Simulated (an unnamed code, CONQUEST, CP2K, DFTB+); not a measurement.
## Rb2S3 (Cmc2_1) (80 atoms) in CP2K

Aim: run Rb2S3 (Cmc2_1) (80 atoms) in CP2K and see how near its forces come to a plane-wave reference.

Calculated with CP2K 2026.2; the method is named at each step.

### Step 1. The structure

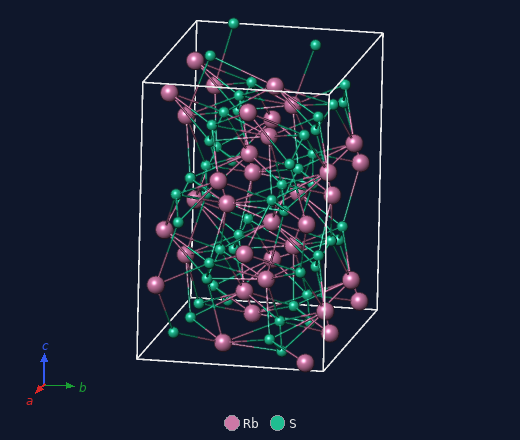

The starting structure, seen slightly off an axis (rubidium pink, sulfur teal). Some periodic images of atoms are drawn too.

The cell holds 80 atoms: 32 Rb and 48 S. Its edges and angles: a = 15.026 Å, b = 10.375 Å, c = 15.538 Å, α = 90.0°, β = 90.0°, γ = 90.0°. It derives from Rb2S3 (Cmc2_1), repeated 2×1×2. Rb2S3, space group Cmc2_1, structure from the Crystallography Open Database, 2 x 1 x 2 conventional cells; every coordinate displaced by a Gaussian of 0.06 Å. Then every atom was moved at random, 0.03 Å r.m.s. a Cartesian component.

The yardstick, on the same geometry:

```
method                                           : Kohn-Sham DFT, PBE, PAW, plane waves (unnamed code); cutoff 420 eV, Γ point, fermi-dirac smearing of 0.05 eV; PAW set soft_2
r.m.s. force component                           : 0.7484 eV/Å
longest force                                    : 6.631 eV/Å
pressure                                         : 1.256 GPa
gap (highest filled to lowest empty level) : 1.134 eV
SCF cycles                                       : 8
time                                             : 26 s on 4 threads of Intel Xeon Platinum 8259CL at 2.50GHz (Skylake/Cascade Lake), shared host
CPU time                                         : 84 s
```

### Step 2. PBE, DZVP-MOLOPT-SR, 600/60 Ry, diagonalisation

Method: Kohn-Sham DFT, PBE, GTH-PBE pseudopotentials, Gaussian and plane waves, DZVP-MOLOPT-SR-GTH, diagonalisation.

Contents of input.inp:

```
&GLOBAL
  PROJECT cell
  RUN_TYPE ENERGY_FORCE
  PRINT_LEVEL LOW
&END GLOBAL
&FORCE_EVAL
  METHOD QS
  STRESS_TENSOR ANALYTICAL
  &DFT
    BASIS_SET_FILE_NAME BASIS_MOLOPT
    POTENTIAL_FILE_NAME GTH_POTENTIALS
    &MGRID
      CUTOFF 600
      REL_CUTOFF 60
      NGRIDS 5
    &END MGRID
    &QS
      EPS_DEFAULT 1.0E-12
    &END QS
    &SCF
      SCF_GUESS ATOMIC
      EPS_SCF 1.0E-06
      MAX_SCF 200
      ADDED_MOS 48
      &DIAGONALIZATION
        ALGORITHM STANDARD
      &END DIAGONALIZATION
      &SMEAR ON
        METHOD FERMI_DIRAC
        ELECTRONIC_TEMPERATURE [K] 580
      &END SMEAR
      &MIXING
        METHOD BROYDEN_MIXING
        ALPHA 0.15
        NBROYDEN 8
      &END MIXING
      &PRINT
        &RESTART OFF
        &END RESTART
      &END PRINT
    &END SCF
    &XC
      &XC_FUNCTIONAL PBE
      &END XC_FUNCTIONAL
    &END XC
    &PRINT
      &MULLIKEN ON
      &END MULLIKEN
      &HIRSHFELD ON
        SHAPE_FUNCTION DENSITY
      &END HIRSHFELD
      &MO ON
        EIGENVALUES T
        OCCUPATION_NUMBERS T
        MO_INDEX_RANGE 277 300
        &EACH
          QS_SCF 0
        &END EACH
        ADD_LAST NUMERIC
      &END MO
    &END PRINT
  &END DFT
  &SUBSYS
    &CELL
      A 15.02600 0.00000 0.00000
      B 0.00000 10.37500 0.00000
      C 0.00000 0.00000 15.53800
    &END CELL
    &COORD
      SCALED
      Rb 0.25538 0.92938 0.16057
      Rb 0.25204 0.08304 0.41337
      Rb 0.00312 0.43391 0.15912
      Rb 0.00179 0.56563 0.40477
      Rb 0.25415 0.40375 0.01709
      Rb 0.24884 0.61465 0.26958
      Rb 0.99970 0.90306 0.02604
      Rb 0.99548 0.09188 0.27048
      S 0.11247 0.15120 0.07335
      S 0.38660 0.85332 0.32922
      S 0.10542 0.83361 0.31637
      S 0.39152 0.15480 0.07245
      S 0.36071 0.65379 0.07827
      S 0.14718 0.33854 0.33220
      S 0.36932 0.35474 0.32423
      S 0.13642 0.66296 0.06928
      S 0.25663 0.71279 0.00047
      S 0.25196 0.29533 0.24425
      S 0.00883 0.20101 0.00048
      S 0.01378 0.78876 0.24559
      Rb 0.25174 0.92984 0.65400
      Rb 0.25202 0.06823 0.91410
      Rb 0.99939 0.41593 0.66209
      Rb 0.98840 0.56453 0.91345
      Rb 0.25305 0.38869 0.52510
      Rb 0.24779 0.59489 0.77606
      Rb 0.00148 0.89525 0.52640
      Rb 0.00899 0.10724 0.77286
      S 0.11252 0.15288 0.57509
      S 0.38884 0.85034 0.82130
      S 0.11015 0.83392 0.82984
      S 0.37975 0.17393 0.56841
      S 0.36003 0.66304 0.57400
      S 0.14187 0.34135 0.82384
      S 0.36121 0.33842 0.82445
      S 0.13012 0.67556 0.57803
      S 0.24678 0.71042 0.49773
      S 0.25004 0.30233 0.74398
      S 0.99920 0.20609 0.50263
      S 0.99969 0.79659 0.74005
      Rb 0.75082 0.93406 0.15897
      Rb 0.75262 0.06356 0.41475
      Rb 0.50168 0.42841 0.15343
      Rb 0.49956 0.56678 0.40916
      Rb 0.75209 0.39013 0.02124
      Rb 0.75852 0.61557 0.26171
      Rb 0.50184 0.89130 0.02179
      Rb 0.49693 0.10809 0.27040
      S 0.60717 0.17241 0.07021
      S 0.89095 0.83557 0.32605
      S 0.60962 0.85093 0.32471
      S 0.88742 0.16116 0.07805
      S 0.85520 0.66824 0.06782
      S 0.63623 0.33175 0.32954
      S 0.86321 0.33903 0.33151
      S 0.63877 0.65987 0.08580
[... 20 atom lines left out ...]
      S 0.74528 0.70234 0.50975
      S 0.75711 0.29664 0.74707
      S 0.49795 0.21385 0.49676
      S 0.50478 0.79327 0.75255
    &END COORD
    &KIND Rb
      BASIS_SET DZVP-MOLOPT-SR-GTH-q9
      POTENTIAL GTH-PBE-q9
    &END KIND
    &KIND S
      BASIS_SET DZVP-MOLOPT-SR-GTH-q6
      POTENTIAL GTH-PBE-q6
    &END KIND
  &END SUBSYS
  &PRINT
    &FORCES ON
    &END FORCES
    &STRESS_TENSOR ON
    &END STRESS_TENSOR
  &END PRINT
&END FORCE_EVAL
```

Command:

```console
> OMP_NUM_THREADS=2 cp2k.psmp -i input.inp > output.txt
```

Numbers of over 12 decimals in the logs are rounded to 6 here.

The program printed:

```text
CP2K| version string:                                       CP2K version 2026.2
 CP2K| Input file name                                                 input.inp
 GLOBAL| Basis set file name                                        BASIS_MOLOPT
 GLOBAL| Potential file name                                      GTH_POTENTIALS
 GLOBAL| Run type                                                   ENERGY_FORCE
 GLOBAL| Total number of message passing processes                             1
 GLOBAL| Number of threads for this process                                    2
 TOTAL NUMBERS AND MAXIMUM NUMBERS
  Total number of            - Atomic kinds:                                   2
                             - Atoms:                                         80
                             - Shell sets:                                    80
                             - Shells:                                       432
                             - Primitive Cartesian functions:                416
                             - Cartesian basis functions:                   1152
                             - Spherical basis functions:                   1072
  Maximum angular momentum of- Orbital basis functions:                        2
                             - Local part of the GTH pseudopotential:          2
                             - Non-local part of the GTH pseudopotential:      3
 SCF PARAMETERS         Density guess:                                    ATOMIC
                        max_scf:                                             200
                        eps_scf:                                        1.00E-06
                        added MOs                                        48    0
                        Mixing method:                            BROYDEN_MIXING
                                                charge density mixing in g-space
                        Smear method:                                FERMI_DIRAC
                        Electronic temperature [K]:                        580.0
                        Electronic temperature [a.u.]:                  1.84E-03
                        Accuracy threshold:                             1.00E-10
 Extrapolation method: initial_guess
 Number of electrons:                                                        576
 Number of occupied orbitals:                                                288
 Number of molecular orbitals:                                               336
 Number of orbital functions:                                               1072
 Number of independent orbital functions:                                   1072
 SCF WAVEFUNCTION OPTIMIZATION
  Step     Update method      Convergence         Total energy    Change
     1 NoMix/Diag. 0.15E+00     0.91486007     -1266.5875009954 -1.27E+03
     2 Broy./Diag. 0.15E+00     0.04261250     -1255.1631890484  1.14E+01
     3 Broy./Diag. 0.15E+00     0.11867047     -1259.8371634968 -4.67E+00
     4 Broy./Diag. 0.15E+00     0.03366881     -1263.9589867181 -4.12E+00
[...]
19 Broy./Diag. 0.15E+00     0.00000261     -1263.5127180570 -1.40E-06
    20 Broy./Diag. 0.15E+00     0.00000046     -1263.5127139064  4.15E-06
  *** SCF run converged in    20 steps ***
  Electronic density on regular grids:       -576.0000000000        0.0000000000
  Core density on regular grids:              575.9999999993       -0.0000000007
  Total charge density on r-space grids:       -0.0000000006
  Total charge density g-space grids:          -0.0000000006
  Overlap energy of the core charge distribution:               8.23679e-08
  Self energy of the core charge distribution:              -2652.842450
  Core Hamiltonian energy:                                    594.775638
  Hartree energy:                                            1024.291947
  Exchange-correlation energy:                               -229.737845
  Electronic entropic energy:                                  -3.00987e-06
  Fermi energy:                                                 0.147594
  Total energy:                                             -1263.512714
  Total energy (extrapolated to T->0):                      -1263.512712
 MO| EIGENVALUES AND OCCUPATION NUMBERS
 MO|
 MO|  Index      Eigenvalue [a.u.]        Eigenvalue [eV]             Occupation
 MO|    277               0.115191               3.134499               2.000000
 MO|    278               0.115567               3.144747               2.000000
 MO|    279               0.115957               3.155360               2.000000
[...]
MO|    299               0.204726               5.570880               0.000000
 MO|    300               0.208258               5.666995               0.000000
 MO| Sum:                                                             576.000000
 MO| E(Fermi):            0.147594 a.u.          4.016227 eV
 !-----------------------------------------------------------------------------!
                     Mulliken Population Analysis
 #  Atom  Element  Kind  Atomic population                           Net charge
       1     Rb       1          8.622263                              0.377737
       2     Rb       1          8.624103                              0.375897
       3     Rb       1          8.572709                              0.427291
[...]
79     S        2          6.014283                             -0.014283
      80     S        2          6.026821                             -0.026821
 # Total charge                            576.000000                  0.000000
 !-----------------------------------------------------------------------------!
 !-----------------------------------------------------------------------------!
                           Hirshfeld Charges
  #Atom  Element  Kind  Ref Charge     Population                    Net charge
      1       Rb     1       9.000          8.728                         0.272
      2       Rb     1       9.000          8.746                         0.254
      3       Rb     1       9.000          8.715                         0.285
[...]
79       S      2       6.000          5.990                         0.010
     80       S      2       6.000          6.003                        -0.003
  Total Charge                                                            0.001
 !-----------------------------------------------------------------------------!
 ENERGY| Total FORCE_EVAL ( QS ) energy [hartree]          -1263.512705
 FORCES| Atomic forces [hartree/bohr]
 FORCES|   Atom     x               y               z               |f|
 FORCES|      1 -5.46778223E-04  6.77131696E-04 -1.49782495E-03   1.73232600E-03
 FORCES|      2 -9.99434440E-04 -3.16052208E-03 -6.23092629E-03   7.05777667E-03
 FORCES|      3 -1.87652701E-04 -3.20337934E-03  1.43193856E-03   3.51387261E-03
[...]
FORCES|     79  2.25635589E-03 -7.85390356E-03  8.52716263E-03   1.18104803E-02
 FORCES|     80 -1.03399771E-02 -1.18633555E-03 -5.63823427E-03   1.18369001E-02
 FORCES| Sum    -8.44052846E-05  7.33669644E-05  1.07123118E-04
 FORCES| Total atomic force                                       1.54862280E-04
 STRESS| Analytical stress tensor [bar]
 STRESS|                        x                   y                   z
 STRESS|      x        1.68694377125E+04   1.10672431237E+03   5.86173170690E+03
 STRESS|      y        1.10672431237E+03   1.43246815665E+04   1.63194762987E+01
 STRESS|      z        5.86173170690E+03   1.63194762987E+01   8.68191721271E+03
 STRESS| 1/3 Trace                                             1.32920121639E+04
```

Hardware: 2 threads of Intel Xeon Platinum 8259CL at 2.50GHz (Skylake/Cascade Lake), shared host.

Banners, paths, timers and routine set-up lines are dropped from the logs unmarked, and long logs keep their key lines alone; longer cuts are marked.

Compared with the plane-wave run:

```
r.m.s. force component                           : 0.762 eV/Å
r.m.s. difference of force components            : 23.72 meV/Å
longest difference of force vectors              : 160 meV/Å
force difference over r.m.s. force               : 3.169 %
slope of forces against the reference's          : 1.018
correlation of force components                  : 0.9997
gap (highest filled to lowest empty level) : 1.064 eV
gap difference                                   : -0.0696 eV
pressure                                         : 1.329 GPa
pressure difference                              : 0.0729 GPa
```

Length of the force difference by element (eV/Å):

| element | atoms | mean | most |
| --- | --- | --- | --- |
| Rb | 32 | 0.026 | 0.077 |
| S | 48 | 0.038 | 0.16 |

Levels nearest the highest filled one (eV from it): -0.33, -0.32, -0.31, -0.29, -0.28, -0.26, -0.21, -0.17, -0.10, -0.08, -0.02, 0.00, 1.06, 1.34, 1.62, 1.68, 1.70, 1.83, 1.84, 1.86, 2.09, 2.10, 2.10, 2.20.

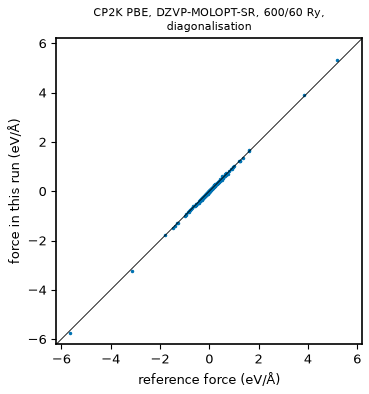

Force components against those of the reference; the line marks equality.

Local excerpt of 9 atoms (numbers count through the whole input) about S59, whose charge lies farthest from its element's mean; x, y, z are measured from there.

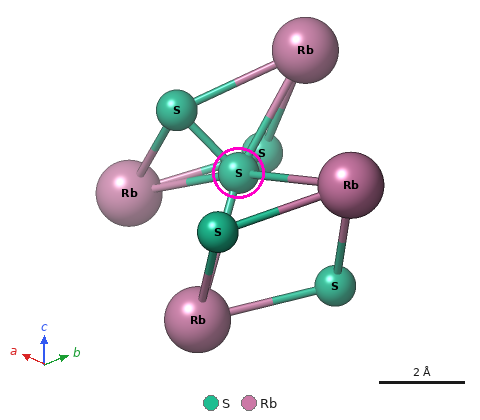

The atoms of the table, within 3.9 Å (arrows a, b, c point along x, y, z); some may hide others; the central atom is ringed.

| atom | x | y | z | distance (Å) | bonds | Hirshfeld charge (e) | Fx | Fy | Fz (eV/Å) |
| --- | --- | --- | --- | --- | --- | --- | --- | --- | --- |
| S59 | 0.00 | 0.00 | 0.00 | 0.00 | 5 | 0.01 | 0.26 | -0.38 | 0.28 |
| S12 | -1.56 | -0.64 | 1.23 | 2.09 | 7 | -0.24 | -0.47 | 0.24 | -0.01 |
| S49 | 1.68 | -0.46 | 1.20 | 2.11 | 7 | -0.24 | 0.14 | -0.04 | -0.13 |
| Rb43 | 0.09 | 2.19 | 2.49 | 3.32 | 7 | 0.25 | 0.02 | -0.02 | 0.13 |
| Rb47 | 0.10 | -3.38 | 0.45 | 3.41 | 8 | 0.22 | 0.03 | 0.02 | -0.03 |
| S35 | -2.02 | 1.26 | -2.62 | 3.54 | 7 | -0.24 | 0.06 | -0.15 | -0.25 |
| S74 | 2.12 | 1.24 | -2.60 | 3.58 | 7 | -0.26 | 0.62 | -0.18 | -0.61 |
| Rb68 | 0.04 | -1.26 | -3.43 | 3.66 | 8 | 0.20 | 0.13 | 0.60 | -0.19 |
| Rb64 | 0.12 | 3.65 | -1.44 | 3.93 | 7 | 0.27 | -0.04 | 0.01 | 0.20 |

Forces lie 3.2 % from the reference's.

### Step 3. PBE, DZVP-MOLOPT-SR, 210/60 Ry, diagonalisation

Method: Kohn-Sham DFT, PBE, GTH-PBE pseudopotentials, Gaussian and plane waves, DZVP-MOLOPT-SR-GTH, diagonalisation.

Edit input.inp of step 2 so:

```diff
@@ -12,5 +12,4 @@
     &MGRID
-      CUTOFF 600
+      CUTOFF 210
       REL_CUTOFF 60
-      NGRIDS 5
     &END MGRID
@@ -69,4 +68,27 @@
     &COORD
-      SCALED
-[... 80 atom lines left out: the same atoms as in the first run ...]
+      Rb 3.83734 9.64232 2.49494
+      Rb 3.78715 0.86154 6.42294
+      Rb 0.04688 4.50182 2.47241
+      Rb 0.02690 5.86841 6.28932
+      Rb 3.81886 4.18891 0.26554
+      Rb 3.73907 6.37699 4.18873
+      Rb 15.02149 9.36925 0.40461
+      Rb 14.95808 0.95326 4.20272
+      S 1.68997 1.56870 1.13971
+      S 5.80905 8.85319 5.11542
+      S 1.58404 8.64870 4.91576
+      S 5.88298 1.60605 1.12573
+      S 5.42003 6.78307 1.21616
+      S 2.21153 3.51235 5.16172
+      S 5.54940 3.68043 5.03789
+      S 2.04985 6.87821 1.07647
+      S 3.85612 7.39520 0.00730
+      S 3.78595 3.06405 3.79516
+      S 0.13268 2.08548 0.00746
+      S 0.20706 8.18338 3.81598
+[... 56 atom lines left out ...]
+      S 11.19858 7.28678 7.92050
+      S 11.37633 3.07764 11.60797
+      S 7.48220 2.21869 7.71866
+      S 7.58482 8.23018 11.69312
     &END COORD
```

The program printed:

```text
CP2K| version string:                                       CP2K version 2026.2
 CP2K| Input file name                                                 input.inp
 GLOBAL| Basis set file name                                        BASIS_MOLOPT
 GLOBAL| Potential file name                                      GTH_POTENTIALS
[... lines left out ...]
 Number of electrons:                                                        576
[... lines left out ...]
  Step     Update method    Convergence         Total energy    Change
[... lines left out ...]
  *** SCF run converged in    20 steps ***
[... lines left out ...]
  Fermi energy:                                                 0.147596
  Total energy:                                             -1263.513415
  Total energy (extrapolated to T->0):                      -1263.513414
[... lines left out ...]
 MO| E(Fermi):            0.147596 a.u.          4.016304 eV
[... lines left out ...]
 ENERGY| Total FORCE_EVAL ( QS ) energy [hartree]          -1263.513406
[... lines left out ...]
 FORCES|      1 -6.14703210E-04  5.63051233E-04 -1.27575648E-03   1.52395581E-03
 FORCES|      2 -1.02812917E-03 -3.14909705E-03 -5.90669007E-03   6.77221156E-03
 FORCES|      3 -2.97531057E-04 -3.12832522E-03  1.39678582E-03   3.43888849E-03
[...]
FORCES|     79  2.26774435E-03 -7.85703769E-03  8.53375314E-03   1.18195029E-02
 FORCES|     80 -1.03300930E-02 -1.18341639E-03 -5.63625554E-03   1.18270314E-02
 FORCES| Sum    -1.98526392E-03 -7.78687759E-04 -1.18341822E-05
 FORCES| Total atomic force                                       2.13254953E-03
 STRESS| Analytical stress tensor [bar]
 STRESS|                        x                   y                   z
 STRESS|      x        1.69344183560E+04   1.10657210978E+03   5.86050505198E+03
 STRESS|      y        1.10657210978E+03   1.43587636372E+04   1.69092938127E+01
 STRESS|      z        5.86050505198E+03   1.69092938127E+01   8.73386670341E+03
 STRESS| 1/3 Trace                                             1.33423495655E+04
```

Compared with the plane-wave run:

```
r.m.s. force component                           : 0.762 eV/Å
r.m.s. difference of force components            : 24.12 meV/Å
longest difference of force vectors              : 160.4 meV/Å
force difference over r.m.s. force               : 3.224 %
slope of forces against the reference's          : 1.018
correlation of force components                  : 0.9997
gap (highest filled to lowest empty level) : 1.064 eV
gap difference                                   : -0.0696 eV
pressure                                         : 1.334 GPa
pressure difference                              : 0.0779 GPa
energy less the same-level run's                 : -0.2385 meV/atom
r.m.s. force difference from the same-level run  : 5.435 meV/Å
```

This is a coarse setting, run to see what it loses.

Against the first run (3.2 %), the force difference from the reference is 3.2 %: the change moves forces by 5.4 meV/Å r.m.s., so most of the difference comes from elsewhere.

[end of part 1 of 2]

[Also dropped from logs without a mark: logging warnings of Python, and SIESTA's first energy breakdown and zero terms.]

[Logs are printed without paths, hosts, clocks, repeated set-up lines and the standing remarks that a program may print on its own settings, such as how far it seeks lower states.]

[Hosts, paths, dates, database ids (printed as entryN), source tags and the programs' standing remarks are cut or masked in the printed files.]
